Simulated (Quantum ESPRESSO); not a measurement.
# The crystal structure of Cu₃AsSe₄

Cu₃AsSe₄ in the tetragonal space group I4̄2m; a = 5.560 Å and c = 11.018 Å. Cell and atoms were relaxed with PBE with D3(BJ) dispersion in Quantum ESPRESSO.

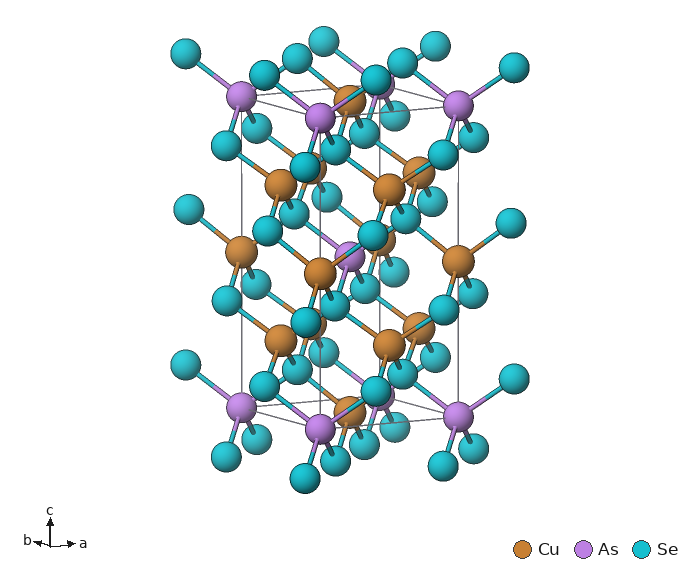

Thin lines mark the conventional cell. Atoms beyond the cell are drawn where they complete the neighbours of those inside.

Each Cu has four Se neighbours, 2.37–2.39 Å away, at the corners of a tetrahedron. Around each As lie four Se, at the corners of a regular tetrahedron, 2.48 Å away. The CuSe₄ tetrahedra share corners with one another. No two AsSe₄ tetrahedra have an atom in common. Each Se is bound to one As and three Cu. The bonds link all atoms into one three-dimensional net.

With 2 formula units in a cell of 340.6 Å³ the density is 5.67 g/cm³. The run says nothing on whether this crystal structure is the stable one.

The run (Quantum ESPRESSO's pw.x, cell relaxation, PBE+D3(BJ), Cu3AsSe4, 8 atoms, k-mesh 6×6×6, cutoff 612.3 eV) took 15 min on 4 MPI ranks of Arm Neoverse V2, shared host.

[This study's Quantum ESPRESSO runs used version 7.5.]
